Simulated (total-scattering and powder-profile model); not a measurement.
# Peak widths in the powder pattern of KAlMo₂O₈: size and strain

KAlMo₂O₈ (space group P3̄m1, No. 164); a = 5.638 Å and c = 7.318 Å (computed by DFT). The lines were simulated for Cu Kα₁ radiation with everything equal but the crystallites: large ones, ones of 100 nm and 12 nm, and ones with a microstrain of 0.4 %. The left panel shows the shape that the simulation gives one line, without its neighbours; the right one shows the widths of all lines.

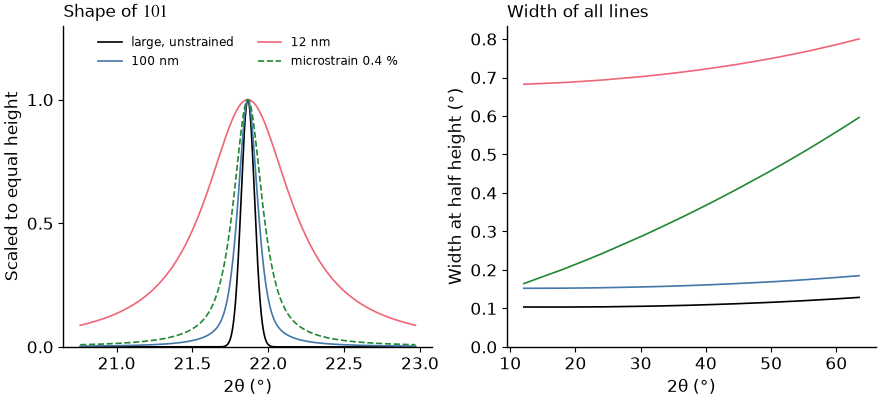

(101) at 21.9° is 0.104° wide for large, unstrained crystallites, which is the instrument's share, and 0.691° for crystallites of 12 nm. Scherrer's formula D = 0.9λ/(β cos θ), with the difference of 0.587° as β, gives 13.8 nm against the 12 nm put in; the two widths don't simply add, since the instrument's part is Gaussian and that of the size Lorentzian. Microstrain, a spread of the lattice constants, broadens lines by 4ε tan θ and so acts most at high angles (0.165° to 0.596° wide over this range at 0.4 %), while the size broadens them by 1/cos θ, nearly evenly at low angles. That difference tells the two apart.
